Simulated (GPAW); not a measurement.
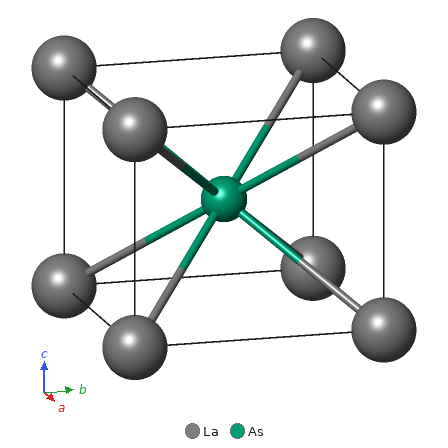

System: LaAs, space group P4/mmm (No. 123). The picture shows the conventional cell.

Input file:
```
from ase import Atoms
from ase.eos import EquationOfState
from ase.io import Trajectory
from ase.units import GPa
from gpaw import GPAW, PW

atoms = Atoms(['La', 'As'],
              cell=[[3.901181, 0.0, 0.0],
                    [0.0, 3.901181, 0.0],
                    [0.0, 0.0, 3.388717]],
              scaled_positions=[[0.0, 0.0, 0.0],
                                [0.5, 0.5, 0.5]],
              pbc=True)

traj = Trajectory('eos.traj', 'w')
volumes, energies = [], []
for x in [0.94, 0.96, 0.98, 1.0, 1.02, 1.04, 1.06]:
    a = atoms.copy()
    a.set_cell(atoms.cell * x**(1 / 3), scale_atoms=True)
    calc = GPAW(mode=PW(800),
                xc='PBE',
                kpts={'size': (7, 7, 8), 'gamma': True},
                occupations={'name': 'fermi-dirac', 'width': 0.05},
                nbands=20,
                convergence={'density': 1e-05, 'energy': 1e-05},
                maxiter=150,
                txt=f'eos-{x:.2f}.txt')
    a.calc = calc
    energies.append(a.get_potential_energy(force_consistent=True))
    volumes.append(a.get_volume())
    p = -a.get_stress()[:3].mean() / GPa
    calc.write(f'eos-{x:.2f}.gpw')
    traj.write(a)
    print(f'{x:.2f} {volumes[-1]:10.4f} A^3 {energies[-1]:14.6f} eV {p:9.3f} GPa', flush=True)

v0, e0, B = EquationOfState(volumes, energies, eos='birchmurnaghan').fit()
print(f'V0 = {v0:.4f} A^3, E0 = {e0:.6f} eV, B0 = {B / GPa:.2f} GPa')
```

Run as:
```bash
OMP_NUM_THREADS=1 python run.py
```

Computed with GPAW 26.7.0: PAW DFT in plane waves, on a grid or in atomic orbitals, no spin polarisation; energies at scaled volumes of the given cell, shape and fractions fixed, counted from the fit's minimum, third-order Birch-Murnaghan fit. Level: PBE.

```csv
setting,value
k mesh,7×7×8
occupations,Fermi–Dirac
smearing width,0.05 eV
potentials,GPAW PAW data sets (gpaw data 1.2.1)
wave cutoff,800 eV
program settings,basis pw
```

Predict the energy and pressure against volume. The volume takes the values 24.24, 24.76, 25.27, 25.79, 26.30, 26.82, 27.33 Å³/atom.

A third-order Birch–Murnaghan fit gives V0 = 25.85 Å³/atom, B0 = 67.1 GPa and B′ = 4.0. The energy is 23.33 meV/atom at volume 24.24 Å³/atom and 16.28 meV/atom at 27.33 Å³/atom; the lowest computed point is at volume 25.79 Å³/atom (0.03 meV/atom), in a single well. The pressure falls from 4.91 GPa at volume 24.24 Å³/atom to −3.35 GPa at 27.33 Å³/atom, and changes sign near 25.85 Å³/atom.

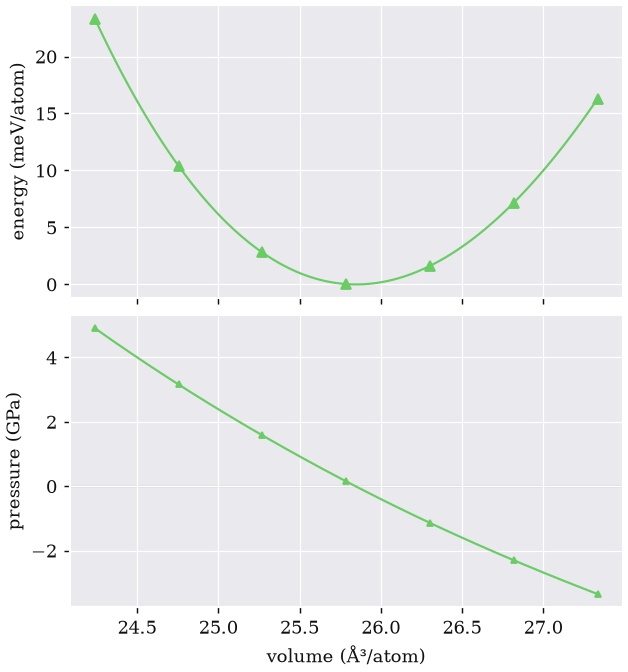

Note: compensation charges of f shells cut short; shape and atomic fractions are frozen while scaling, which makes layered, chain and framework solids too stiff.

The PBE equation of state behind this (2 atoms in its input) took 3.7 min (wall time) on one thread of AMD EPYC 7B13 (Zen 3). The host was shared with other jobs, which can slow a run.
